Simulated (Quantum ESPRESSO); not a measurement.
# Neighbours in KMnF₃, shell by shell

KMnF₃, cubic, space group Pm3̄m (No. 221); a = 4.196 Å. Cell and atoms were relaxed with PBEsol+U in Quantum ESPRESSO.

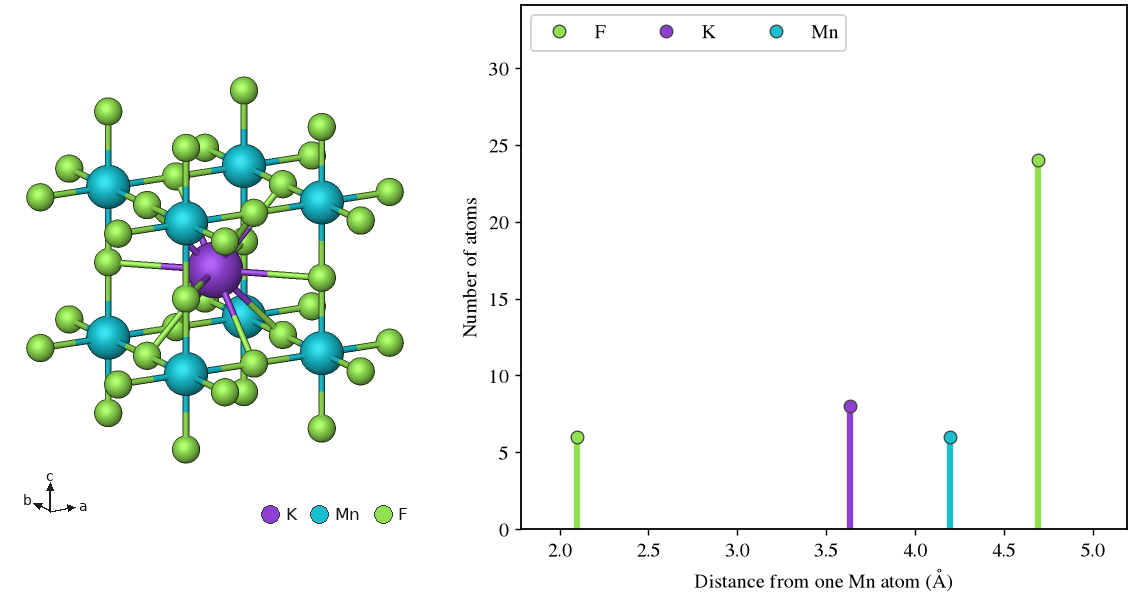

Counting outward from one Mn, the atoms come in shells: 6 F at 2.10 Å, 8 K at 3.63 Å, 6 Mn at 4.20 Å and 24 F at 4.69 Å. These are the distances at which a pair distribution function of the crystal peaks. The nearest other Mn atoms lie 4.20 Å away, 2.00 times as far as the first shell.

```
distance (Å)  element  atoms
       2.098        F      6
       3.634        K      8
       4.196       Mn      6
       4.691        F     24
```

The run (Quantum ESPRESSO's pw.x, cell relaxation, PBEsol+U, spin-polarised, KMnF3, 10 atoms, k-mesh 4×4×4, cutoff 612.3 eV) took 3.9 min on 4 MPI ranks of Arm Neoverse V2, shared host.

[This study's Quantum ESPRESSO runs used version 7.5.]
